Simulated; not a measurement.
# Ni: candidate structures

Which of 2 starting structures gives the lowest energy for Ni? Each is relaxed alike.

Computed with an electronic-structure code (DFT PBE, scalar-relativistic, plane waves, PAW, unless a step's input says otherwise).

3 further runs of the same task are left out: 3 set aside as unsound or not needed.

### 1 Starting point

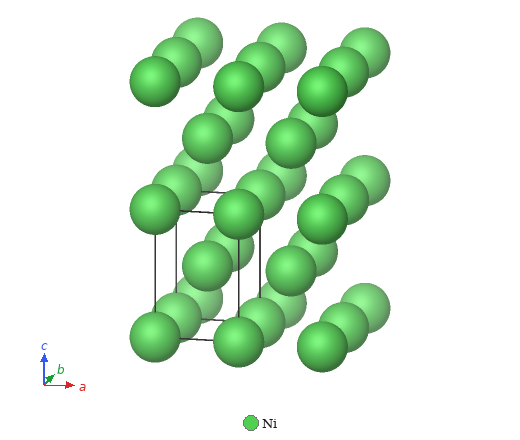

The starting structure, seen slightly off an axis (nickel green). 2×2×2 cells are drawn. Atoms on the faces are drawn again on the opposite ones. The cell drawn here is the conventional one.

Structure file:

```cif
data_structure
_symmetry_space_group_name_H-M 'I4/mmm'
_symmetry_Int_Tables_number 139
_cell_length_a 2.4383
_cell_length_b 2.4383
_cell_length_c 3.7095
_cell_angle_alpha 90.000
_cell_angle_beta 90.000
_cell_angle_gamma 90.000
_cell_volume 22.05
loop_
_atom_site_label
_atom_site_type_symbol
_atom_site_symmetry_multiplicity
_atom_site_Wyckoff_symbol
_atom_site_fract_x
_atom_site_fract_y
_atom_site_fract_z
_atom_site_occupancy
Ni1 Ni 2 a 0.00000 0.00000 0.00000 1
```

This is candidate A: indium (bct) type (I4/mmm, No. 139).

### 2 Probe: one point at the start (candidate A)

input.yaml reads:

```yaml
crystal:
  lattice:
    - [-1.2191303942, 1.2191303942, 1.8547290463]
    - [1.2191303942, -1.2191303942, 1.8547290463]
    - [1.2191303942, 1.2191303942, -1.8547290463]
  atoms:
    - { symbol: Ni, position: [0.0, 0.0, 0.0], spin: 2.0 }
basis:
  ecutwfc: 420
kpoints:
  mp_grid: { grid: [10, 10, 10] }
hamiltonian:
  xc: pbe
scf:
  occupations: { method: gaussian, width: 0.1 }
  lower_state_search: "off"
output:
  forces: true
  stress: true
  eigenvalues: true
  populations: true
magnetization:
  spin_polarized: true
```

Log, shortened:

```text
[...]
SCF converged after 10 iterations
an eigenvalue changed by more than its tolerance at an iteration that met the thresholds in force, so the SCF went on 1 time: the last check found none over its tolerance
Magnetization: 0.7014 μB (9.3507 up, 8.6493 down)
Absolute magnetization: 0.7925 μB (∫|ρ↑−ρ↓|, with the PAW one-centre terms)
Spin contamination: 0.0077 ħ² per cell (⟨S²⟩ above its minimum at these occupations)
Per-site moments (μB) at R_I (Å): [(0.7424754903844331, 1.005782575215)]
Free energy (F): -5839.712340 eV
[...]
E sigma→0 (E₀):  -5839.707956 eV
Entropy (-TS):   -0.008768 eV (-8.768 meV/atom)
Fermi energy:    17.895342 eV
[...]
--- Forces (eV/Å), atoms counted from 1 ---
  atom   1  Ni     0.00000000     0.00000000    -0.00000000
[...]
--- Stress (GPa, compression-positive) ---
        1.579434      -0.000000      -0.000000
       -0.000000       1.579434      -0.000000
        0.000000      -0.000000      -8.146614
  P = ⅓ Tr σ = -1.6626 GPa (-16.626 kbar)
--- Band table (eV; the first three rows and the last of 204) ---
  k-point 0 ↑: bands = ["-85.8220", "-46.1020", "-46.0733", "-46.0733", "8.8441", "15.1115", "15.5717", "15.5717", "16.3118", "16.8169", "41.3654", "44.6071", "45.4090", "45.4090"]
[...]
--- Löwdin populations: 1 site ---
  site symbol       q [e]    m [muB]
     0     Ni     17.7766     0.7337
  spilling = 0.012411 (of n_electrons = 18.000000)
```

It took 3.2 s on 1 thread of an Arm CPU, shared host; peak memory 0.27 GiB.

Site by site:

| atom | moment in the atom's sphere (μB) | Löwdin electrons |
| --- | --- | --- |
| Ni1 | 0.74 | 17.78 |

The Löwdin counts miss 0.22 of the 18 electrons, which the atomic orbitals do not span, so they are no charges.

The probe gives pressure -1.7 GPa, largest force 0.00 eV/Å, gap on this mesh none (metal). The gap decides the next run's mesh: 32×32×32 points.

[end of part 1 of 4]
